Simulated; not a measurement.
**Molecular dynamics, with input and output: B4NH5**

The run: molecular dynamics of B4NH5 (closo-2-NB4 (H on N)). Method and program: RKS PBE/def2-SVP.

The geometry comes from this level: r2SCAN-D4/def2-SVP. Figures and captions count atoms from 1; the log counts them from 0 in places.

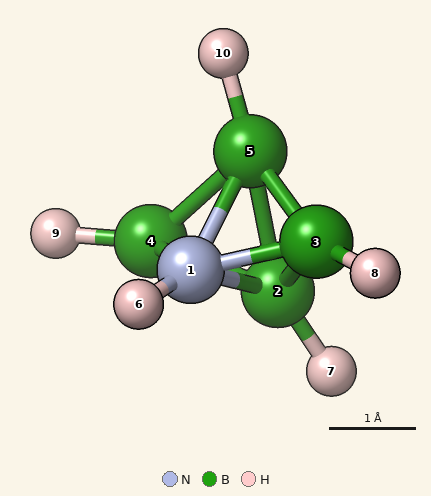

**Figure 1.** The starting structure (ball-and-stick view, seen at a tilt; atoms are numbered from 1 in the order of the input). Bond lengths as drawn: B–B 1.61 to 1.80 Å, B–H 1.19 to 1.20 Å, B–N 1.54 to 1.70 Å and H–N 1.02 Å.

Key numbers

| quantity | value |
| --- | --- |
| outcome | finished |
| mean temperature over the second half | 224 K |
| trajectory | 15 steps, 15 fs |
| ensemble | nvt_nose_hoover |
| temperature in the input | 700 K |
| time step | 1 fs |
| potential energy (last step) | −4264.9792 eV |
| SCF solution under orbital rotations (last step) | stable |
| largest force (length of the vector) (last step) | 2.705 eV/Å |
| dipole moment (last step) | 2.26 D |
| hardware | 4 threads of Arm Neoverse V1, 95 GiB of memory available, shared host |
| wall time | 14 s (CPU time 49 s) |
| peak memory | 0.36 GiB |

So short a trajectory is not equilibrated. The temperature stays far from the 700 K of the thermostat over the second half: the run isn't equilibrated.

Input
```yaml
crystal:
  periodic: [false, false, false]
  atoms:
    - {symbol: N, position_ang: [0.093646, 0.500334, 0.607294]}
    - {symbol: B, position_ang: [0.593185, -0.919968, -0.180112]}
    - {symbol: B, position_ang: [0.738324, 0.716873, -0.769783]}
    - {symbol: B, position_ang: [-0.749987, -0.779500, 0.693368]}
    - {symbol: B, position_ang: [-0.746529, 0.100922, -0.814616]}
    - {symbol: H, position_ang: [0.215018, 1.146888, 1.391223]}
    - {symbol: H, position_ang: [1.620706, -1.530153, -0.177534]}
    - {symbol: H, position_ang: [1.623565, 1.461491, -1.056634]}
    - {symbol: H, position_ang: [-1.551257, -1.076205, 1.524210]}
    - {symbol: H, position_ang: [-1.836671, 0.379318, -1.217415]}
basis:
  gaussian: {orbitals: def2-SVP}
hamiltonian: {xc: {name: PBE}}
md: {timestep: 1 fs, n_steps: 15, ensemble: nvt_nose_hoover, temperature: 700, initial_velocities: maxwell_boltzmann, seed: 453}
scf: {omitted_lower_state_checks: [starts]}
```

Command:
```bash
dft run in.yaml --threads 4 --pin off --events-out ev --progress --plain --max-ram 3916MiB
```

Log
```
Functional definition: PBE
  name "PBE"
  cite "Perdew, Burke & Ernzerhof, Phys. Rev. Lett. 77, 3865 (1996) doi:10.1103/PhysRevLett.77.3865"
  parent pbe
  parameter kappa = 0.804
  parameter beta = 0.06672455060314922
  exchange = pbe_x(kappa = kappa, mu = beta*pi^2/3)
  correlation = pbe_c(beta = beta)
these checks for a lower state are left out or cut short: starts
1078 factors; their error is unknown
mean field evaluation 1: about -4258.5189 eV, gradient 4.8e1 eV
mean field evaluation 2: about -4247.4939 eV, gradient 8.4e1 eV
mean field evaluation 4: about -4265.4239 eV, gradient 6.2e0 eV
mean field evaluation 8: about -4265.4768 eV, gradient 2.2e-1 eV
mean field evaluation 16: about -4265.4769 eV, gradient 1.2e-5 eV
mean field -4265.47694524 eV, -156.7533864936 hartree, gradient 1.2e-5 eV, S^2 0.000000; 0 other end points of the search recorded, 0 dependent functions left out
the calculation of the forces begins
reference -4265.47698132 eV, -156.7533878195 hartree; 16, 16 occupied and 79, 79 virtual orbitals, 1078 factors
md step     0: t =     0.00 fs  T =   700.0 K  F+E_penalty+E_count = -4265.47694524 eV  E_kin = 0.723856 eV  conserved = -4264.75308925 eV  (27 SCF iters)
these checks for a lower state are left out or cut short: starts, cluster_reference, orbital_swaps, neighbouring_geometries, increment
1078 factors; their error is unknown
mean field -4265.37815641 eV, -156.7497560708 hartree, gradient 2.6e-5 eV, S^2 0.000000; 0 other end points of the search recorded, 0 dependent functions left out
[... from here on the field's lines of each further geometry are left out, up to the last ...]
md step     1: t =     1.00 fs  T =   612.1 K  F+E_penalty+E_count = -4265.37815641 eV  E_kin = 0.632948 eV  conserved = -4264.74521038 eV  (31 SCF iters)
md step     2: t =     2.00 fs  T =   501.6 K  F+E_penalty+E_count = -4265.25037514 eV  E_kin = 0.518645 eV  conserved = -4264.73174792 eV  (31 SCF iters)
md step     3: t =     3.00 fs  T =   507.8 K  F+E_penalty+E_count = -4265.26728483 eV  E_kin = 0.525103 eV  conserved = -4264.74224249 eV  (31 SCF iters)
md step     4: t =     4.00 fs  T =   532.3 K  F+E_penalty+E_count = -4265.30004196 eV  E_kin = 0.550457 eV  conserved = -4264.74971928 eV  (31 SCF iters)
md step     5: t =     5.00 fs  T =   466.4 K  F+E_penalty+E_count = -4265.22694451 eV  E_kin = 0.482333 eV  conserved = -4264.74484121 eV  (31 SCF iters)
md step     6: t =     6.00 fs  T =   351.8 K  F+E_penalty+E_count = -4265.10261453 eV  E_kin = 0.363828 eV  conserved = -4264.73912371 eV  (31 SCF iters)
md step     7: t =     7.00 fs  T =   266.7 K  F+E_penalty+E_count = -4265.01221171 eV  E_kin = 0.275802 eV  conserved = -4264.73685878 eV  (32 SCF iters)
md step     8: t =     8.00 fs  T =   245.0 K  F+E_penalty+E_count = -4264.99144813 eV  E_kin = 0.253358 eV  conserved = -4264.73866478 eV  (32 SCF iters)
md step     9: t =     9.00 fs  T =   258.7 K  F+E_penalty+E_count = -4265.01113192 eV  E_kin = 0.267486 eV  conserved = -4264.74437858 eV  (33 SCF iters)
md step    10: t =    10.00 fs  T =   234.8 K  F+E_penalty+E_count = -4264.98973496 eV  E_kin = 0.242792 eV  conserved = -4264.74786215 eV  (32 SCF iters)
md step    11: t =    11.00 fs  T =   157.9 K  F+E_penalty+E_count = -4264.89980059 eV  E_kin = 0.163278 eV  conserved = -4264.73761672 eV  (32 SCF iters)
md step    12: t =    12.00 fs  T =   151.0 K  F+E_penalty+E_count = -4264.88947588 eV  E_kin = 0.156168 eV  conserved = -4264.73456572 eV  (33 SCF iters)
md step    13: t =    13.00 fs  T =   238.3 K  F+E_penalty+E_count = -4264.99334770 eV  E_kin = 0.246408 eV  conserved = -4264.74843618 eV  (33 SCF iters)
md step    14: t =    14.00 fs  T =   272.9 K  F+E_penalty+E_count = -4265.02795666 eV  E_kin = 0.282195 eV  conserved = -4264.74760482 eV  (32 SCF iters)
the calculation of the forces begins
reference -4264.97922052 eV, -156.7350954472 hartree; 16, 16 occupied and 79, 79 virtual orbitals, 1078 factors
these checks for a lower state are left out or cut short: starts
1078 factors; their error is unknown
mean field -4264.97918409 eV, -156.7350941085 hartree, gradient 1.6e-5 eV, S^2 0.000000; 0 other end points of the search recorded, 0 dependent functions left out
the calculation of the forces begins
reference -4264.97922052 eV, -156.7350954472 hartree; 16, 16 occupied and 79, 79 virtual orbitals, 1078 factors
md step    15: t =    15.00 fs  T =   233.9 K  F+E_penalty+E_count = -4264.97918409 eV  E_kin = 0.241882 eV  conserved = -4264.73952172 eV  (13 SCF iters)
```

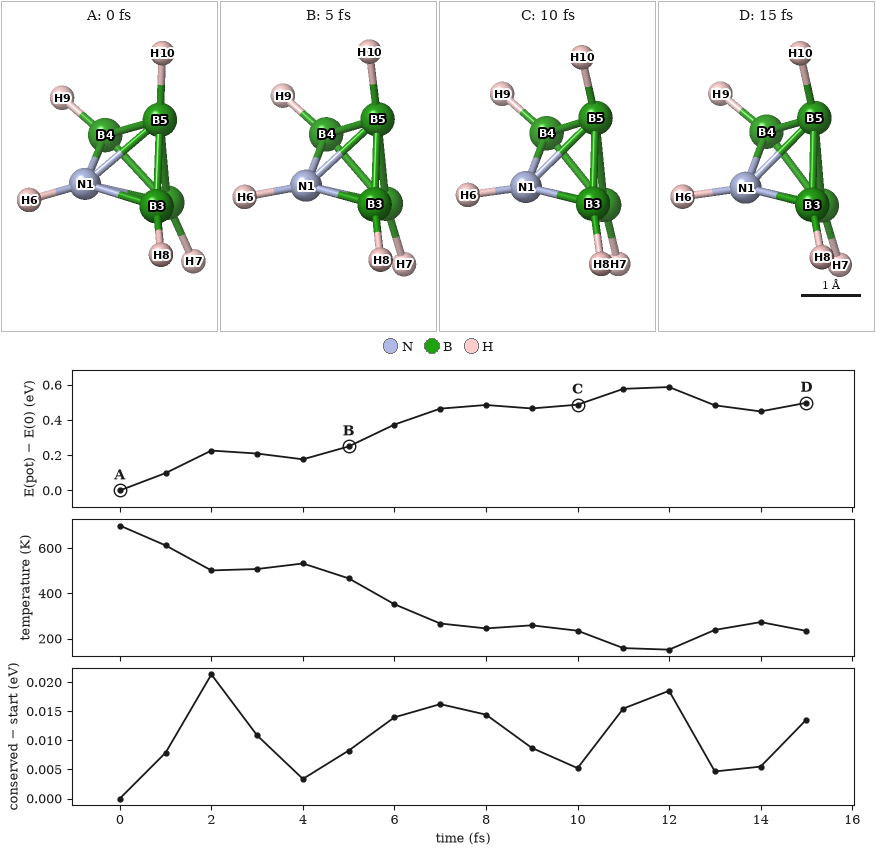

**Figure 2.** Frames of the molecular dynamics (ball-and-stick, seen at an oblique angle) above the curves, on which the letters mark them. The trajectory kept here has 16 frames over 15 fs. The temperature starts at 700 K, ranges from 151 to 700 K and averages 224 K over the second half. The potential energy ends 0.498 eV above its first value. The conserved quantity stays within 0.021 eV. After an unweighted best fit of the last frame on the first, the root-mean-square displacement is 0.15 Å, and H10 has moved furthest (0.26 Å).

```
Total energy: -4264.97922052 eV, -156.7350954472 hartree
Atom 0 at     0.166583     0.518553     0.542781 Å, force    -0.618901     0.743019     2.526059 eV/Å
Atom 1 at     0.627144    -0.949346    -0.105207 Å, force    -0.530783     0.560688     0.036725 eV/Å
Atom 2 at     0.715904     0.805508    -0.790011 Å, force    -1.107714    -1.965720     0.564184 eV/Å
Atom 3 at    -0.802123    -0.830909     0.622433 Å, force     0.320217    -0.102993     0.381381 eV/Å
Atom 4 at    -0.787685     0.067410    -0.762410 Å, force     0.090195     1.102662    -0.698239 eV/Å
Atom 5 at     0.128657     1.046125     1.494619 Å, force     0.238368    -0.863454    -1.745553 eV/Å
Atom 6 at     1.635698    -1.596288     0.077867 Å, force    -0.042898     0.155860    -0.527552 eV/Å
Atom 7 at     1.673810     1.369074    -1.066293 Å, force     1.060297     1.029175    -0.571714 eV/Å
Atom 8 at    -1.622910    -1.036391     1.457204 Å, force    -0.121399    -0.077946     0.327450 eV/Å
Atom 9 at    -1.880696     0.620875    -0.988598 Å, force     0.712619    -0.581291    -0.292741 eV/Å
Dipole moment:     0.034559     0.314303     0.348965 e Å
Checks for a lower state left out: starts
```

Trajectory as extended XYZ (Å, eV, eV/Å), 16 frames, from step=0 to step=15
```
10
Properties=species:S:1:pos:R:3:forces:R:3 step=0 time_fs=0.0 energy=-4265.47695 temperature=700.0
N     0.0936    0.5003    0.6073   -0.0167  -0.0926  -0.1143
B     0.5932   -0.9200   -0.1801   -0.0184   0.0656  -0.0567
B     0.7383    0.7169   -0.7698    0.0807   0.0003  -0.0763
B    -0.7500   -0.7795    0.6934   -0.0924  -0.0628   0.0012
B    -0.7465    0.1009   -0.8146    0.0169  -0.0712   0.0510
H     0.2150    1.1469    1.3912    0.0312   0.1674   0.2033
H     1.6207   -1.5302   -0.1775    0.1613  -0.1187   0.0020
H     1.6236    1.4615   -1.0566    0.1406   0.1326  -0.0671
H    -1.5513   -1.0762    1.5242   -0.1291  -0.0708   0.1422
H    -1.8367    0.3793   -1.2174   -0.1740   0.0501  -0.0853
10
Properties=species:S:1:pos:R:3:forces:R:3 step=1 time_fs=1.0 energy=-4265.37816 temperature=612.1
N     0.1010    0.5046    0.6022   -0.3416  -1.6805  -1.9491
B     0.5955   -0.9240   -0.1756    0.0380   0.1381  -0.0290
B     0.7336    0.7266   -0.7710   -0.4095  -0.6205   0.1623
B    -0.7517   -0.7807    0.6853   -0.0438  -0.0851  -0.0017
B    -0.7479    0.0953   -0.8075   -0.4141   0.1755  -0.2024
H     0.1945    1.1044    1.3639    0.2977   1.6935   2.1028
H     1.6251   -1.5378   -0.1360    0.0757  -0.0539  -0.0773
H     1.6225    1.4270   -1.0372    0.6992   0.6469  -0.2970
H    -1.5546   -1.0732    1.5084   -0.2099  -0.0886   0.2537
H    -1.8592    0.4128   -1.1907    0.3084  -0.1254   0.0378
10
Properties=species:S:1:pos:R:3:forces:R:3 step=2 time_fs=2.0 energy=-4265.25037 temperature=501.6
N     0.1080    0.5078    0.5958   -0.4721  -2.4628  -2.8912
B     0.5979   -0.9279   -0.1711    0.1397   0.1603   0.0092
B     0.7286    0.7358   -0.7720   -0.7202  -1.0371   0.3114
B    -0.7535   -0.7819    0.6773   -0.0586  -0.1450   0.0647
B    -0.7496    0.0898   -0.8005   -0.7686   0.4222  -0.4284
H     0.1768    1.0781    1.3566    0.3683   2.4342   3.1407
H     1.6302   -1.5460   -0.0952   -0.0449   0.0279  -0.1650
H     1.6282    1.3988   -1.0207    1.0951   0.9842  -0.4581
H    -1.5600   -1.0711    1.4950   -0.2360  -0.0866   0.3085
H    -1.8788    0.4451   -1.1637    0.6973  -0.2973   0.1081
10
Properties=species:S:1:pos:R:3:forces:R:3 step=3 time_fs=3.0 energy=-4265.26728 temperature=507.8
N     0.1148    0.5093    0.5874   -0.4164  -1.6606  -1.7009
B     0.6005   -0.9317   -0.1666    0.2506   0.1435   0.0513
B     0.7229    0.7441   -0.7727   -0.6158  -1.1120   0.3006
B    -0.7554   -0.7832    0.6693   -0.1420  -0.2373   0.2073
B    -0.7521    0.0846   -0.7939   -0.9976   0.6263  -0.6162
H     0.1626    1.0750    1.3795    0.2482   1.6184   2.1075
H     1.6349   -1.5539   -0.0560   -0.1657   0.1056  -0.2596
H     1.6444    1.3799   -1.0085    1.1050   1.0138  -0.5005
H    -1.5677   -1.0698    1.4845   -0.1968  -0.0628   0.2977
H    -1.8918    0.4745   -1.1356    0.9305  -0.4349   0.1128
10
Properties=species:S:1:pos:R:3:forces:R:3 step=4 time_fs=4.0 energy=-4265.30004 temperature=532.3
N     0.1213    0.5096    0.5778   -0.3861  -0.2588   0.4873
B     0.6032   -0.9354   -0.1621    0.3277   0.1218   0.0951
B     0.7166    0.7514   -0.7732   -0.0702  -0.8767   0.1426
B    -0.7574   -0.7848    0.6615   -0.2730  -0.3421   0.4114
B    -0.7554    0.0801   -0.7879   -1.0696   0.7647  -0.7514
H     0.1509    1.0875    1.4225    0.1454   0.2072   0.1154
H     1.6381   -1.5608   -0.0192   -0.2538   0.1610  -0.3542
H     1.6711    1.3708   -1.0011    0.6955   0.7634  -0.4348
H    -1.5772   -1.0691    1.4769   -0.1028  -0.0230   0.2322
H    -1.8958    0.4998   -1.1064    0.9868  -0.5175   0.0564
10
Properties=species:S:1:pos:R:3:forces:R:3 step=5 time_fs=5.0 energy=-4265.22695 temperature=466.4
N     0.1275    0.5097    0.5686   -0.4482   0.7244   2.2085
B     0.6062   -0.9389   -0.1575    0.3343   0.1334   0.1358
B     0.7103    0.7579   -0.7736    0.7019  -0.5055  -0.0819
B    -0.7596   -0.7867    0.6540   -0.4158  -0.4406   0.6414
B    -0.7597    0.0762   -0.7825   -0.9535   0.8254  -0.8194
H     0.1405    1.1020    1.4666    0.1303  -0.8028  -1.4157
H     1.6387   -1.5662    0.0142   -0.2864   0.1828  -0.4388
H     1.7045    1.3689   -0.9979    0.0552   0.3903  -0.3182
H    -1.5877   -1.0686    1.4716    0.0195   0.0224   0.1381
H    -1.8903    0.5201   -1.0767    0.8627  -0.5298  -0.0498
10
Properties=species:S:1:pos:R:3:forces:R:3 step=6 time_fs=6.0 energy=-4265.10261 temperature=351.8
N     0.1334    0.5103    0.5609   -0.5529   1.1533   3.1471
B     0.6096   -0.9423   -0.1527    0.2487   0.2021   0.1630
B     0.7046    0.7639   -0.7740    1.4296  -0.1761  -0.2925
B    -0.7622   -0.7889    0.6471   -0.5330  -0.5213   0.8523
B    -0.7648    0.0731   -0.7779   -0.6267   0.8001  -0.8169
H     0.1313    1.1088    1.4972    0.1621  -1.2751  -2.1982
H     1.6367   -1.5698    0.0433   -0.2532   0.1664  -0.5035
H     1.7385    1.3708   -0.9977   -0.5766   0.0485  -0.2049
H    -1.5981   -1.0679    1.4675    0.1380   0.0628   0.0460
H    -1.8767    0.5354   -1.0475    0.5641  -0.4607  -0.1923
10
Properties=species:S:1:pos:R:3:forces:R:3 step=7 time_fs=7.0 energy=-4265.01221 temperature=266.7
N     0.1389    0.5118    0.5553   -0.6556   1.1798   3.4409
B     0.6131   -0.9456   -0.1479    0.0693   0.3326   0.1670
B     0.7002    0.7698   -0.7747    1.9397   0.0146  -0.4413
B    -0.7653   -0.7917    0.6410   -0.5949  -0.5774   1.0058
B    -0.7705    0.0706   -0.7740   -0.0989   0.6895  -0.7547
H     0.1237    1.1033    1.5067    0.2049  -1.3494  -2.3812
H     1.6322   -1.5718    0.0677   -0.1573   0.1145  -0.5421
H     1.7669    1.3732   -0.9995   -1.0503  -0.1850  -0.1219
H    -1.6071   -1.0666    1.4639    0.2251   0.0898  -0.0181
H    -1.8576    0.5462   -1.0201    0.1178  -0.3090  -0.3543
10
Properties=species:S:1:pos:R:3:forces:R:3 step=8 time_fs=8.0 energy=-4264.99145 temperature=245.0
N     0.1440    0.5140    0.5521   -0.7292   0.8750   3.1368
B     0.6167   -0.9485   -0.1428   -0.1835   0.5124   0.1466
B     0.6975    0.7758   -0.7757    2.1691   0.0420  -0.5060
B    -0.7689   -0.7949    0.6358   -0.5852  -0.6050   1.0799
B    -0.7762    0.0688   -0.7708    0.5575   0.5191  -0.6571
H     0.1181    1.0850    1.4934    0.2385  -1.0862  -2.0194
H     1.6262   -1.5728    0.0868   -0.0152   0.0370  -0.5543
H     1.7852    1.3738   -1.0025   -1.3122  -0.2944  -0.0761
H    -1.6139   -1.0645    1.4601    0.2634   0.0984  -0.0383
H    -1.8374    0.5541   -0.9961   -0.4033  -0.0984  -0.5120
10
Properties=species:S:1:pos:R:3:forces:R:3 step=9 time_fs=9.0 energy=-4265.01113 temperature=258.7
N     0.1485    0.5169    0.5511   -0.7492   0.1782   2.0826
B     0.6202   -0.9510   -0.1376   -0.4682   0.7140   0.1110
B     0.6967    0.7817   -0.7773    2.1141  -0.0824  -0.4770
B    -0.7730   -0.7987    0.6316   -0.5031  -0.6023   1.0704
B    -0.7815    0.0675   -0.7682    1.1912   0.3519  -0.5590
H     0.1148    1.0563    1.4608    0.2420  -0.4215  -0.9692
H     1.6201   -1.5733    0.1007    0.1443  -0.0489  -0.5459
H     1.7910    1.3716   -1.0061   -1.3542  -0.2869  -0.0684
H    -1.6183   -1.0614    1.4559    0.2465   0.0877  -0.0100
H    -1.8210    0.5610   -0.9770   -0.8633   0.1103  -0.6345
10
Properties=species:S:1:pos:R:3:forces:R:3 step=10 time_fs=10.0 energy=-4264.98974 temperature=234.8
N     0.1526    0.5198    0.5515   -0.6929  -0.9667   0.1395
B     0.6232   -0.9529   -0.1324   -0.7281   0.8976   0.0758
B     0.6979    0.7876   -0.7792    1.7911  -0.3365  -0.3553
B    -0.7776   -0.8031    0.6283   -0.3605  -0.5685   0.9885
B    -0.7857    0.0664   -0.7660    1.6092   0.2746  -0.4962
H     0.1137    1.0235    1.4190    0.1916   0.6992   0.9093
H     1.6153   -1.5744    0.1093    0.2829  -0.1204  -0.5284
H     1.7839    1.3666   -1.0105   -1.1760  -0.1699  -0.1011
H    -1.6203   -1.0574    1.4517    0.1797   0.0600   0.0615
H    -1.8129    0.5690   -0.9639   -1.0970   0.2306  -0.6935
10
Properties=species:S:1:pos:R:3:forces:R:3 step=11 time_fs=11.0 energy=-4264.89980 temperature=157.9
N     0.1562    0.5221    0.5520   -0.5832  -2.1657  -2.0307
B     0.6256   -0.9539   -0.1270   -0.9052   1.0170   0.0532
B     0.7006    0.7932   -0.7815    1.2282  -0.6964  -0.1595
B    -0.7825   -0.8079    0.6258   -0.1792  -0.5041   0.8549
B    -0.7885    0.0656   -0.7643    1.6794   0.3444  -0.4907
H     0.1145    0.9974    1.3858    0.1032   1.8851   2.9830
H     1.6133   -1.5766    0.1129    0.3626  -0.1549  -0.5141
H     1.7655    1.3600   -1.0158   -0.7797   0.0526  -0.1783
H    -1.6205   -1.0529    1.4480    0.0794   0.0210   0.1609
H    -1.8153    0.5793   -0.9575   -1.0055   0.2011  -0.6787
10
Properties=species:S:1:pos:R:3:forces:R:3 step=12 time_fs=12.0 energy=-4264.88948 temperature=151.0
N     0.1593    0.5230    0.5511   -0.5283  -2.3771  -2.5475
B     0.6272   -0.9540   -0.1216   -0.9604   1.0337   0.0445
B     0.7044    0.7981   -0.7839    0.4861  -1.1288   0.0732
B    -0.7875   -0.8132    0.6242    0.0112  -0.4138   0.6961
B    -0.7898    0.0651   -0.7631    1.4173   0.5408  -0.5400
H     0.1163    0.9893    1.3811    0.0748   2.1063   3.4239
H     1.6147   -1.5803    0.1116    0.3590  -0.1382  -0.5111
H     1.7396    1.3539   -1.0228   -0.1988   0.3654  -0.2989
H    -1.6200   -1.0482    1.4459   -0.0284  -0.0206   0.2648
H    -1.8273    0.5914   -0.9576   -0.6325   0.0324  -0.6050
10
Properties=species:S:1:pos:R:3:forces:R:3 step=13 time_fs=13.0 energy=-4264.99335 temperature=238.3
N     0.1622    0.5221    0.5485   -0.5724  -1.3494  -0.8714
B     0.6279   -0.9533   -0.1162   -0.8905   0.9405   0.0446
B     0.7087    0.8021   -0.7863   -0.3015  -1.5667   0.3039
B    -0.7926   -0.8188    0.6231    0.1761  -0.3077   0.5451
B    -0.7898    0.0651   -0.7623    0.9633   0.7834  -0.6153
H     0.1188    1.0014    1.4092    0.1444   1.1150   1.7121
H     1.6196   -1.5853    0.1053    0.2717  -0.0700  -0.5187
H     1.7118    1.3513   -1.0327    0.4504   0.7128  -0.4428
H    -1.6198   -1.0437    1.4463   -0.1129  -0.0549   0.3433
H    -1.8454    0.6039   -0.9635   -0.1285  -0.2030  -0.5009
10
Properties=species:S:1:pos:R:3:forces:R:3 step=14 time_fs=14.0 energy=-4265.02796 temperature=272.9
N     0.1646    0.5204    0.5452   -0.6209  -0.0984   1.2046
B     0.6279   -0.9517   -0.1107   -0.7291   0.7678   0.0462
B     0.7127    0.8046   -0.7884   -0.9092  -1.8903   0.4890
B    -0.7975   -0.8248    0.6226    0.2840  -0.2000   0.4347
B    -0.7890    0.0658   -0.7620    0.4827   0.9890  -0.6771
H     0.1227    1.0241    1.4538    0.2168  -0.0835  -0.3886
H     1.6270   -1.5909    0.0941    0.1251   0.0357  -0.5282
H     1.6883    1.3555   -1.0468    0.9466   0.9793  -0.5578
H    -1.6206   -1.0397    1.4500   -0.1477  -0.0749   0.3687
H    -1.8647    0.6144   -0.9742    0.3517  -0.4248  -0.3916
10
Properties=species:S:1:pos:R:3:forces:R:3 step=15 time_fs=15.0 energy=-4264.97918 temperature=233.9
N     0.1666    0.5186    0.5428   -0.6189   0.7430   2.5261
B     0.6271   -0.9493   -0.1052   -0.5308   0.5607   0.0367
B     0.7159    0.8055   -0.7900   -1.1077  -1.9657   0.5642
B    -0.8021   -0.8309    0.6224    0.3202  -0.1030   0.3814
B    -0.7877    0.0674   -0.7624    0.0902   1.1027  -0.6982
H     0.1287    1.0461    1.4946    0.2384  -0.8635  -1.7456
H     1.6357   -1.5963    0.0779   -0.0429   0.1559  -0.5276
H     1.6738    1.3691   -1.0663    1.0603   1.0292  -0.5717
H    -1.6229   -1.0364    1.4572   -0.1214  -0.0779   0.3275
H    -1.8807    0.6209   -0.9886    0.7126  -0.5813  -0.2927
```
